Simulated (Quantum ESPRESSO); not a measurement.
# The states of the two spins in YCr2Si2C

Where do the states of the two spins of YCr2Si2C lie?

Method: PBE; plane waves with GBRV 1.5 PBE potentials, no spin-orbit coupling, in Quantum ESPRESSO 7.5.

### 1. The structure

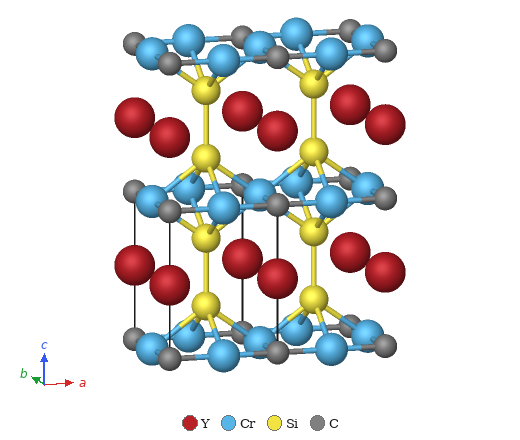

The starting structure, seen slightly off an axis (yttrium red, chromium blue, silicon yellow, carbon grey). 2×1×2 cells are drawn. Some periodic images of atoms are drawn too.

The cell comes from Materials Project 2023-11-01, a database of computed structures, and need not be the stable phase.

### 2. Ground-state run

This state came out lowest in a comparison of starts that is told elsewhere.

Input file pw.in:

```
&CONTROL
  calculation = 'scf'
  prefix = 'pwscf'
  outdir = './tmp'
  pseudo_dir = './pseudo'
  disk_io = 'low'
/
&SYSTEM
  ibrav = 0
  celldm(1) = 8
  nat = 6
  ntyp = 4
  ecutwfc = 40
  ecutrho = 280
  nbnd = 42
  occupations = 'smearing'
  smearing = 'fd'
  degauss = 0.00734986
  nspin = 2
  starting_magnetization(1) = 0
  starting_magnetization(2) = 0.1786
  starting_magnetization(3) = 0
  starting_magnetization(4) = 0
/
&ELECTRONS
  conv_thr = 1.2d-08
  electron_maxstep = 150
  mixing_beta = 0.3
/
ATOMIC_SPECIES
Y      88.9058 y_pbe_v1.4.uspp.F.UPF
Cr     51.9961 cr_pbe_v1.5.uspp.F.UPF
Si     28.0850 si_pbe_v1.uspp.F.UPF
C      12.0110 c_pbe_v1.2.uspp.F.UPF
CELL_PARAMETERS alat
   0.9366949573550    0.0000000000000    0.0000000000000
   0.0000000000000    0.9366949573550    0.0000000000000
   0.0000000000000    0.0000000000000    1.2417558078109
ATOMIC_POSITIONS crystal
Y       0.0000000000    0.0000000000    0.5000000000
Cr      0.0000000000    0.5000000000    0.0000000000
Cr      0.5000000000    0.0000000000    0.0000000000
Si      0.5000000000    0.5000000000    0.2710130000
Si      0.5000000000    0.5000000000    0.7289870000
C       0.0000000000    0.0000000000    0.0000000000
K_POINTS automatic
8 8 8 0 0 0
```

Command:

```sh
$ OMP_NUM_THREADS=1 mpirun -n 2 pw.x -nk 2 -in pw.in > pw.out
```

Output:

```text
Program PWSCF v.7.5 starts

     Message from routine setup:
     using ibrav=0 with symmetry is DISCOURAGED, use correct ibrav instead

     K-points division:     npool     =       2
     Subspace diagonalization in iterative solution of the eigenvalue problem:

     bravais-lattice index     =            0
     lattice parameter (alat)  =       8.0000  a.u.
     unit-cell volume          =     557.8308 (a.u.)^3
     number of atoms/cell      =            6
     number of atomic types    =            4
     number of electrons       =        51.00
     number of Kohn-Sham states=           42
     kinetic-energy cutoff     =      40.0000  Ry
     charge density cutoff     =     280.0000  Ry
     scf convergence threshold =      1.2E-08
     mixing beta               =       0.3000
     number of iterations used =            8  plain     mixing
     Exchange-correlation= SLA  PW   PBE  PBE
                           (   1   4   3   4   0   0   0)

     celldm(1)=   8.000000  celldm(2)=   0.000000  celldm(3)=   0.000000
     celldm(4)=   0.000000  celldm(5)=   0.000000  celldm(6)=   0.000000

     crystal axes: (cart. coord. in units of alat)
               a(1) = (   0.936695   0.000000   0.000000 )
               a(2) = (   0.000000   0.936695   0.000000 )
               a(3) = (   0.000000   0.000000   1.241756 )

     reciprocal axes: (cart. coord. in units 2 pi/alat)
               b(1) = (  1.067583  0.000000  0.000000 )
               b(2) = (  0.000000  1.067583  0.000000 )
               b(3) = (  0.000000  0.000000  0.805311 )

     PseudoPot. # 1 for Y  read from file:
     y_pbe_v1.4.uspp.F.UPF
     Pseudo is Ultrasoft + core correction, Zval = 11.0

     PseudoPot. # 2 for Cr read from file:
     cr_pbe_v1.5.uspp.F.UPF
     Pseudo is Ultrasoft + core correction, Zval = 14.0

     PseudoPot. # 3 for Si read from file:
     si_pbe_v1.uspp.F.UPF
     Pseudo is Ultrasoft + core correction, Zval =  4.0

     PseudoPot. # 4 for C  read from file:
     c_pbe_v1.2.uspp.F.UPF
     Pseudo is Ultrasoft + core correction, Zval =  4.0

     atomic species   valence    mass     pseudopotential
     Y                11.00    88.90580     Y ( 1.00)
     Cr               14.00    51.99610     Cr( 1.00)
     Si                4.00    28.08500     Si( 1.00)
     C                 4.00    12.01100     C ( 1.00)

     Starting magnetic structure
     atomic species   magnetization
     Y               0.000
     Cr              0.179
     Si              0.000
     C               0.000

     16 Sym. Ops., with inversion, found

   Cartesian axes

     site n.     atom                  positions (alat units)
         1        Y      tau(   1) = (   0.0000000   0.0000000   0.6208779  )
         2        Cr     tau(   2) = (   0.0000000   0.4683475   0.0000000  )
         3        Cr     tau(   3) = (   0.4683475   0.0000000   0.0000000  )
         4        Si     tau(   4) = (   0.4683475   0.4683475   0.3365320  )
         5        Si     tau(   5) = (   0.4683475   0.4683475   0.9052238  )
         6        C      tau(   6) = (   0.0000000   0.0000000   0.0000000  )

     number of k points=    75  Fermi-Dirac smearing, width (Ry)=  0.0073
                       cart. coord. in units 2pi/alat
        k(    1) = (   0.0000000   0.0000000   0.0000000), wk =   0.0019531
        k(    2) = (   0.0000000   0.0000000   0.1006639), wk =   0.0039062
        k(    3) = (   0.0000000   0.0000000   0.2013278), wk =   0.0039062
        k(    4) = (   0.0000000   0.0000000   0.3019917), wk =   0.0039062
        k(    5) = (   0.0000000   0.0000000  -0.4026557), wk =   0.0019531
        [... 70 further k-points ...]

     Dense  grid:    44137 G-vectors     FFT dimensions: (  40,  40,  54)

     Smooth grid:    19051 G-vectors     FFT dimensions: (  32,  32,  40)

     Check: negative core charge=   -0.000004
     Generating pointlists ...
     new r_m :   0.2561 (alat units)  2.0489 (a.u.) for type    1
     new r_m :   0.1932 (alat units)  1.5455 (a.u.) for type    2
     new r_m :   0.2346 (alat units)  1.8767 (a.u.) for type    3
     new r_m :   0.1932 (alat units)  1.5455 (a.u.) for type    4

     Initial potential from superposition of free atoms

     starting charge      48.9941, renormalised to      51.0000

     negative rho (up, down):  2.508E-03 1.736E-03
     Starting wfcs are   45 randomized atomic wfcs

     Self-consistent Calculation

     iteration #  1     ecut=    40.00 Ry     beta= 0.30
     Davidson diagonalization with overlap
     ethr =  1.00E-02,  avg # of iterations =  5.0

     negative rho (up, down):  2.462E-03 2.477E-03

     total energy              =    -473.99547495 Ry
     estimated scf accuracy    <       3.15628415 Ry

     total magnetization       =     2.11 Bohr mag/cell
     absolute magnetization    =     2.50 Bohr mag/cell

     iteration #  2     ecut=    40.00 Ry     beta= 0.30
     Davidson diagonalization with overlap
     ethr =  6.19E-03,  avg # of iterations =  2.0

     negative rho (up, down):  1.995E-03 2.439E-03

     total energy              =    -474.24141891 Ry
     estimated scf accuracy    <       2.74826011 Ry

     total magnetization       =     1.94 Bohr mag/cell
     absolute magnetization    =     3.02 Bohr mag/cell

     [... further iterations left out ...]

     iteration # 17     ecut=    40.00 Ry     beta= 0.30
     Davidson diagonalization with overlap
     ethr =  8.39E-11,  avg # of iterations =  3.8

     negative rho (up, down):  1.427E-03 2.890E-03

     total energy              =    -474.69859617 Ry
     estimated scf accuracy    <       0.00000002 Ry

     total magnetization       =     1.35 Bohr mag/cell
     absolute magnetization    =     1.75 Bohr mag/cell

     iteration # 18     ecut=    40.00 Ry     beta= 0.30
     Davidson diagonalization with overlap
     ethr =  3.03E-11,  avg # of iterations =  3.2

     negative rho (up, down):  1.427E-03 2.890E-03

     Magnetic moment per site  (integrated on atomic sphere of radius R)
     atom   1 (R=0.256)  charge=  8.1501  magn= -0.0111
     atom   2 (R=0.193)  charge= 10.9978  magn=  0.6211
     atom   3 (R=0.193)  charge= 10.9978  magn=  0.6211
     atom   4 (R=0.235)  charge=  1.9850  magn= -0.0243
     atom   5 (R=0.235)  charge=  1.9850  magn= -0.0243
     atom   6 (R=0.193)  charge=  3.0036  magn= -0.0776

     End of self-consistent calculation

     Number of k-points >= 100: set verbosity='high' to print the bands.

     the Fermi energy is    13.8532 ev

!    total energy              =    -474.69859635 Ry
     estimated scf accuracy    <          3.5E-09 Ry
     smearing contrib. (-TS)   =      -0.01008604 Ry
     internal energy E=F+TS    =    -474.68851030 Ry

     The total energy is F=E-TS. E is the sum of the following terms:
     one-electron contribution =    -233.62138771 Ry
     hartree contribution      =     140.74297624 Ry
     xc contribution           =     -84.82351103 Ry
     ewald contribution        =    -296.98658781 Ry

     total magnetization       =     1.34 Bohr mag/cell
     absolute magnetization    =     1.74 Bohr mag/cell

     convergence has been achieved in  18 iterations

=------------------------------------------------------------------------------=
   JOB DONE.
=------------------------------------------------------------------------------=
```

It took 97 s on 2 MPI ranks of AMD EPYC 9R45, shared host; peak memory 0.53 GiB.

Spin moment in the atom's sphere by atom:

```
atom  spin moment in the atom's sphere (μB)
  Y1                                 -0.011
 Cr2                                  0.621
 Cr3                                  0.621
 Si4                                 -0.024
 Si5                                 -0.024
  C6                                 -0.078
```

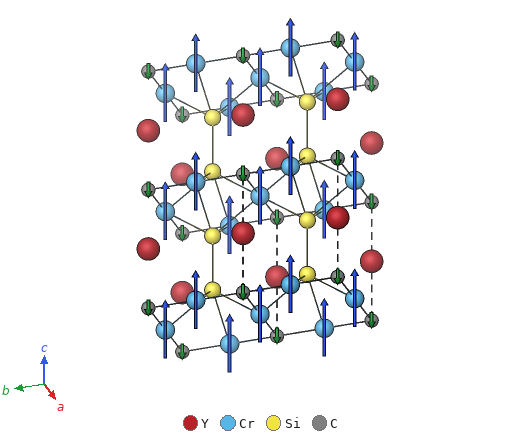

Spin moment in the atom's sphere as arrows, the longest 0.621 μB. Up and down stand for the sign. Arrows give size and sign along the axis of quantisation, drawn up and down the page. Each arrow also spans its atom, so small moments look longer than they are. The two directions have two colours. 1×2×2 cells are drawn. Some periodic images of atoms are drawn too.

Read from the output:

```yaml
smearing_term_ts: 0.1372 eV
magnetization: 1.344 μB
absolute_magnetization: 1.742 μB
final_state: ferromagnetic
```

### 3. Post-processing

Input file projwfc.in:

```
&PROJWFC
  prefix = 'pwscf'
  outdir = './tmp'
  filpdos = 'pdos'
  ngauss = 0
  degauss = 0.01
  DeltaE = 0.05
  Emin = 4.85
  Emax = 18.85
/
```

Command:

```sh
$ OMP_NUM_THREADS=1 mpirun -n 2 projwfc.x -nk 2 -in projwfc.in > projwfc.out
```

Output:

```text
[banner, memory and clock lines left out]
Program PROJWFC v.7.5 starts

     [... lines left out ...]
     IMPORTANT: XC functional enforced from input :
     Exchange-correlation= PBE
                           (   1   4   3   4   0   0   0)
     Any further DFT definition will be discarded
     Please, verify this is what you really want

     G-vector sticks info

     Check: negative core charge=   -0.000004

     negative rho (up, down):  1.427E-03 2.890E-03

     Gaussian broadening (read from input): ngauss,degauss=   0    0.010000

     Calling projwave ....

  Problem Sizes
  natomwfc =           45
  nbnd     =           42
  nkstot   =          150
  npwx     =         2405
  nkb      =           98

     Atomic states used for projection
     (read from pseudopotential files):

     state #   1: atom   1 (Y  ), wfc  1 (l=0 m= 1)
     state #   2: atom   1 (Y  ), wfc  2 (l=1 m= 1)
     state #   3: atom   1 (Y  ), wfc  2 (l=1 m= 2)
     state #   4: atom   1 (Y  ), wfc  2 (l=1 m= 3)
     state #   5: atom   1 (Y  ), wfc  3 (l=2 m= 1)
     state #   6: atom   1 (Y  ), wfc  3 (l=2 m= 2)
     state #   7: atom   1 (Y  ), wfc  3 (l=2 m= 3)
     state #   8: atom   1 (Y  ), wfc  3 (l=2 m= 4)
     state #   9: atom   1 (Y  ), wfc  3 (l=2 m= 5)
     state #  10: atom   1 (Y  ), wfc  4 (l=0 m= 1)
     state #  11: atom   1 (Y  ), wfc  5 (l=1 m= 1)
     state #  12: atom   1 (Y  ), wfc  5 (l=1 m= 2)
     state #  13: atom   1 (Y  ), wfc  5 (l=1 m= 3)
     state #  14: atom   2 (Cr ), wfc  1 (l=0 m= 1)
     state #  15: atom   2 (Cr ), wfc  2 (l=1 m= 1)
     state #  16: atom   2 (Cr ), wfc  2 (l=1 m= 2)
     state #  17: atom   2 (Cr ), wfc  2 (l=1 m= 3)
     state #  18: atom   2 (Cr ), wfc  3 (l=0 m= 1)
     state #  19: atom   2 (Cr ), wfc  4 (l=2 m= 1)
     state #  20: atom   2 (Cr ), wfc  4 (l=2 m= 2)
     state #  21: atom   2 (Cr ), wfc  4 (l=2 m= 3)
     state #  22: atom   2 (Cr ), wfc  4 (l=2 m= 4)
     state #  23: atom   2 (Cr ), wfc  4 (l=2 m= 5)
     state #  24: atom   3 (Cr ), wfc  1 (l=0 m= 1)
     state #  25: atom   3 (Cr ), wfc  2 (l=1 m= 1)
     state #  26: atom   3 (Cr ), wfc  2 (l=1 m= 2)
     state #  27: atom   3 (Cr ), wfc  2 (l=1 m= 3)
     state #  28: atom   3 (Cr ), wfc  3 (l=0 m= 1)
     state #  29: atom   3 (Cr ), wfc  4 (l=2 m= 1)
     state #  30: atom   3 (Cr ), wfc  4 (l=2 m= 2)
     state #  31: atom   3 (Cr ), wfc  4 (l=2 m= 3)
     state #  32: atom   3 (Cr ), wfc  4 (l=2 m= 4)
     state #  33: atom   3 (Cr ), wfc  4 (l=2 m= 5)
     state #  34: atom   4 (Si ), wfc  1 (l=0 m= 1)
     state #  35: atom   4 (Si ), wfc  2 (l=1 m= 1)
     state #  36: atom   4 (Si ), wfc  2 (l=1 m= 2)
     state #  37: atom   4 (Si ), wfc  2 (l=1 m= 3)
     state #  38: atom   5 (Si ), wfc  1 (l=0 m= 1)
     state #  39: atom   5 (Si ), wfc  2 (l=1 m= 1)
     state #  40: atom   5 (Si ), wfc  2 (l=1 m= 2)
     state #  41: atom   5 (Si ), wfc  2 (l=1 m= 3)
     state #  42: atom   6 (C  ), wfc  1 (l=0 m= 1)
     state #  43: atom   6 (C  ), wfc  2 (l=1 m= 1)
     state #  44: atom   6 (C  ), wfc  2 (l=1 m= 2)
     state #  45: atom   6 (C  ), wfc  2 (l=1 m= 3)

 [... projections of the bands left out ...]

Lowdin Charges:

     Atom #   1: total charge =  11.7733, s =  2.3131, p =  7.1434, d =  2.3168,
                 spin up      =   5.8776, s =  1.1556,
                 spin up      =   5.8776, p =  3.5740, pz=  1.1992, px=  1.1874, py=  1.1874,
                 spin up      =   5.8776, d =  1.1480, dz2=  0.2077, dxz=  0.2415, dyz=  0.2415, dx2-y2=  0.2420, dxy=  0.2152,
                 spin down    =   5.8957, s =  1.1575,
                 spin down    =   5.8957, p =  3.5694, pz=  1.1995, px=  1.1850, py=  1.1850,
                 spin down    =   5.8957, d =  1.1688, dz2=  0.2145, dxz=  0.2525, dyz=  0.2525, dx2-y2=  0.2337, dxy=  0.2156,
                 polarization =  -0.0181, s = -0.0019, p =  0.0046, d = -0.0208,
     Atom #   2: total charge =  13.1167, s =  2.3582, p =  5.9860, d =  4.7725,
                 spin up      =   6.9558, s =  1.1819,
                 spin up      =   6.9558, p =  2.9930, pz=  0.9980, px=  0.9976, py=  0.9974,
                 spin up      =   6.9558, d =  2.7808, dz2=  0.5758, dxz=  0.5806, dyz=  0.5987, dx2-y2=  0.5979, dxy=  0.4279,
                 spin down    =   6.1609, s =  1.1763,
                 spin down    =   6.1609, p =  2.9930, pz=  0.9979, px=  0.9975, py=  0.9975,
                 spin down    =   6.1609, d =  1.9916, dz2=  0.4540, dxz=  0.3571, dyz=  0.2692, dx2-y2=  0.5092, dxy=  0.4021,
                 polarization =   0.7949, s =  0.0057, p =  0.0001, d =  0.7892,
     Atom #   3: total charge =  13.1167, s =  2.3582, p =  5.9860, d =  4.7725,
                 spin up      =   6.9558, s =  1.1819,
                 spin up      =   6.9558, p =  2.9930, pz=  0.9980, px=  0.9974, py=  0.9976,
                 spin up      =   6.9558, d =  2.7808, dz2=  0.5758, dxz=  0.5987, dyz=  0.5806, dx2-y2=  0.5979, dxy=  0.4279,
                 spin down    =   6.1609, s =  1.1763,
                 spin down    =   6.1609, p =  2.9930, pz=  0.9979, px=  0.9975, py=  0.9975,
                 spin down    =   6.1609, d =  1.9916, dz2=  0.4540, dxz=  0.2692, dyz=  0.3571, dx2-y2=  0.5092, dxy=  0.4021,
                 polarization =   0.7949, s =  0.0057, p =  0.0001, d =  0.7892,
     Atom #   4: total charge =   3.9749, s =  1.1226, p =  2.8523, d =  0.0000,
                 spin up      =   1.9577, s =  0.5549,
                 spin up      =   1.9577, p =  1.4028, pz=  0.4455, px=  0.4787, py=  0.4787,
                 spin up      =   1.9577, d =  0.0000, dz2=  0.0000, dxz=  0.0000, dyz=  0.0000, dx2-y2=  0.0000, dxy=  0.0000,
                 spin down    =   2.0172, s =  0.5677,
                 spin down    =   2.0172, p =  1.4495, pz=  0.4600, px=  0.4947, py=  0.4947,
                 spin down    =   2.0172, d =  0.0000, dz2=  0.0000, dxz=  0.0000, dyz=  0.0000, dx2-y2=  0.0000, dxy=  0.0000,
                 polarization =  -0.0594, s = -0.0127, p = -0.0467, d =  0.0000,
     Atom #   5: total charge =   3.9749, s =  1.1226, p =  2.8523, d =  0.0000,
                 spin up      =   1.9577, s =  0.5549,
                 spin up      =   1.9577, p =  1.4028, pz=  0.4455, px=  0.4787, py=  0.4787,
                 spin up      =   1.9577, d =  0.0000, dz2=  0.0000, dxz=  0.0000, dyz=  0.0000, dx2-y2=  0.0000, dxy=  0.0000,
                 spin down    =   2.0172, s =  0.5677,
                 spin down    =   2.0172, p =  1.4495, pz=  0.4600, px=  0.4947, py=  0.4947,
                 spin down    =   2.0172, d =  0.0000, dz2=  0.0000, dxz=  0.0000, dyz=  0.0000, dx2-y2=  0.0000, dxy=  0.0000,
                 polarization =  -0.0594, s = -0.0127, p = -0.0467, d =  0.0000,
     Atom #   6: total charge =   4.6900, s =  1.3735, p =  3.3165, d =  0.0000,
                 spin up      =   2.2831, s =  0.6815,
                 spin up      =   2.2831, p =  1.6016, pz=  0.4675, px=  0.5670, py=  0.5670,
                 spin up      =   2.2831, d =  0.0000, dz2=  0.0000, dxz=  0.0000, dyz=  0.0000, dx2-y2=  0.0000, dxy=  0.0000,
                 spin down    =   2.4069, s =  0.6920,
                 spin down    =   2.4069, p =  1.7149, pz=  0.5304, px=  0.5923, py=  0.5923,
                 spin down    =   2.4069, d =  0.0000, dz2=  0.0000, dxz=  0.0000, dyz=  0.0000, dx2-y2=  0.0000, dxy=  0.0000,
                 polarization =  -0.1238, s = -0.0105, p = -0.1133, d =  0.0000,
     Spilling Parameter:   0.0069
```

Wall time 2.7 s (2 MPI ranks); peak memory 0.15 GiB.

The density of states has structure finer than the step of the table below, so its rows give means over 1 eV, whole bins alone (the curve runs from -9.00 to 5.05 eV). Peaks (eV: height): up -3.1: 3.94, -2.5: 2.85, -0.2: 2.91, 1.5: 3.62; down -2.9: 3.37, 0.6: 3.72, 1.9: 3.62, 4.1: 2.78; Y1 p up -4.2: 0.0542, -3.1: 0.129, -1.2: 0.0691, 0.0: 0.0575; Y1 p down -4.1: 0.0524, -2.9: 0.15, -0.8: 0.0785, 0.6: 0.0682; Cr2 d up -3.1: 0.747, -1.1: 1.01, -0.2: 1.18, 1.5: 1.3.

Gaussian broadening of 0.136 eV on the SCF mesh. The density of states by energy, zero at the Fermi level; means over each step; 7 of 10 lines; values in states/eV/cell:

```
energy (eV)     up   down  Y1 p up  Y1 p down  Cr2 d up  Cr2 d down  Si4 p up
         -8  0.454  0.448   0.0213     0.0209    0.0202      0.0181    0.0514
         -7  0.339  0.341   0.0129     0.0133    0.0205      0.0173    0.0351
         -6  0.468  0.428   0.0141     0.0137    0.0436      0.0358    0.0441
         -5   1.39   1.27   0.0271     0.0253     0.164       0.121     0.169
         -4   1.82   1.67   0.0455     0.0413     0.277       0.210     0.218
         -3   2.67   2.54   0.0768     0.0849     0.519       0.392     0.447
         -2   1.65   1.78   0.0288     0.0296     0.406       0.394     0.215
         -1   2.04   1.49   0.0394     0.0349     0.763       0.465    0.0704
          0   2.25   1.71   0.0350     0.0264     0.826       0.606    0.0805
          1   1.81   2.17   0.0171     0.0324     0.550       0.761     0.100
          2   1.90   2.40   0.0106     0.0168     0.472       0.760     0.122
          3   1.76   1.86   0.0165     0.0128     0.246       0.336     0.133
          4   2.27   2.52   0.0369     0.0387     0.186       0.262     0.158
```

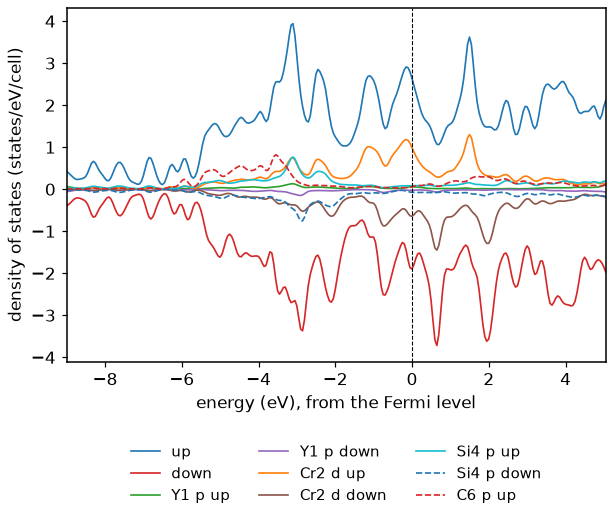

Density of states against energy. Down spins are drawn negative.

### 4. What came out

| Property | Result |
| --- | --- |
| state | ferromagnetic |
| largest moment in a sphere | 0.621 μB |

**Reading.** Distinct peaks of the density of states (up) stand at -3.10, -2.45, -1.10, -0.15 and 1.50 eV; the one at -3.10 eV is strongest. These are Kohn–Sham states without spin–orbit coupling, on the mesh of the self-consistent run. Energies are free energies at an electronic temperature of 1160 K, which lowers moments and differences where the moments are itinerant.

[Logs and program files are shortened in this print: banners, set-up blocks, solver, clock and traceback lines can be left out without a mark of their own.]

[Logs are printed without paths, hosts, clocks, repeated set-up lines and the standing remarks that a program may print on its own settings, such as how far it seeks lower states.]

[Hosts, paths, dates, database ids (printed as entryN), source tags and the programs' standing remarks are cut or masked in the printed files.]

[Where a cell is said to come from a database of computed structures, the database is the Materials Project.]
